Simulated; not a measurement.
# How the atoms sit in Bi

Bismuth (Bi) in the trigonal space group R3̄m, a = 4.519 Å and c = 12.046 Å. The picture shows the structure after relaxing cell and atoms with r²SCAN with rVV10 dispersion.

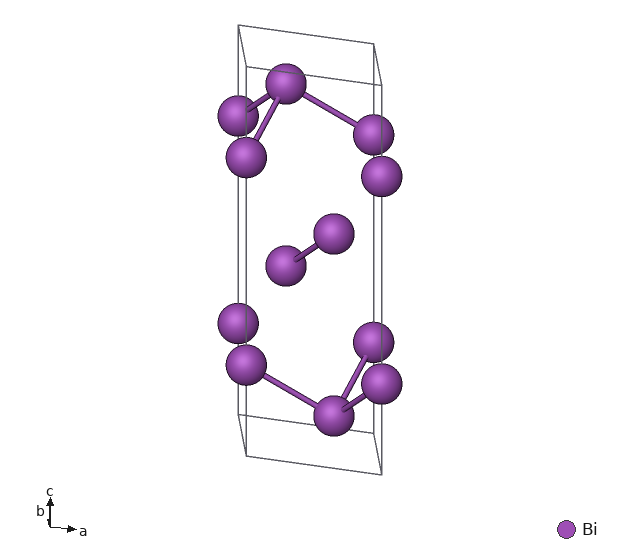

The frame is the conventional cell.

Each Bi has three Bi neighbours, 3.07 Å away. Three more follow at 3.55 Å.

With 6 formula units in a cell of 213.1 Å³ the density is 9.77 g/cm³.

Cost of the run (cell relaxation, r2SCAN+rVV10, Bi, 2 atoms, k-mesh 15×15×15, cutoff 500 eV): 2.7 min of wall time on 4 threads of Arm Neoverse V1, shared host.
